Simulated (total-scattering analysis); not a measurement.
# Pair function of liquid Pd

The sample is liquid Pd at 2160 K, 600 atoms in a periodic box. The method: classical molecular dynamics, EAM universal-3 functions (Foiles, Baskes and Daw, Phys. Rev. B 33, 7983 (1986)). The density is 10.52 g/cm³. All curves are averages over 8.4 ps. How it was made: 600 atoms placed at random at 10.5 g/cm³, melted at 2470 K for 8 ps, cooled at 50 K/ps.

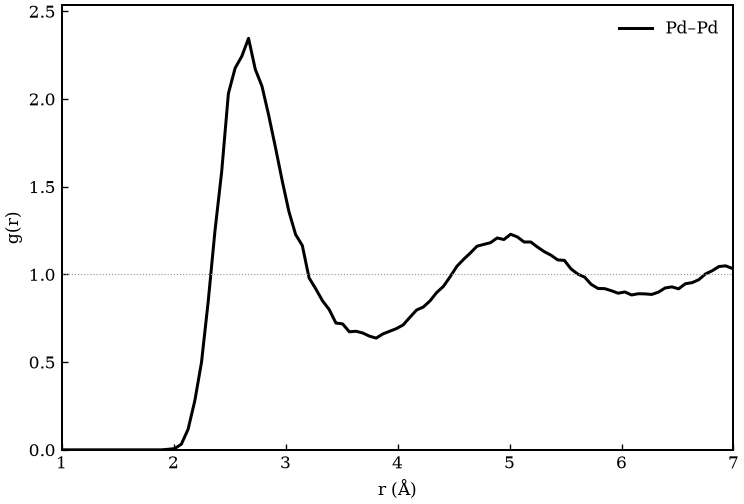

The Pd–Pd curve has its first peak at 2.66 Å and its first minimum at 3.80 Å. Counting up to there gives 13.03 Pd atoms around each Pd. g(r) doesn't fall to zero there (it stays at 0.65), so the count depends somewhat on where the shell is taken to end. Far out g(r) tends to 1, the average density: there is no long-range order.

Unless a measurement is named, the values are calculated.

Cost of the run (LAMMPS, dynamics of 46279 steps in all, Pd, 600 atoms): 26 s of wall time on 1 thread of Arm Neoverse V2, shared host.
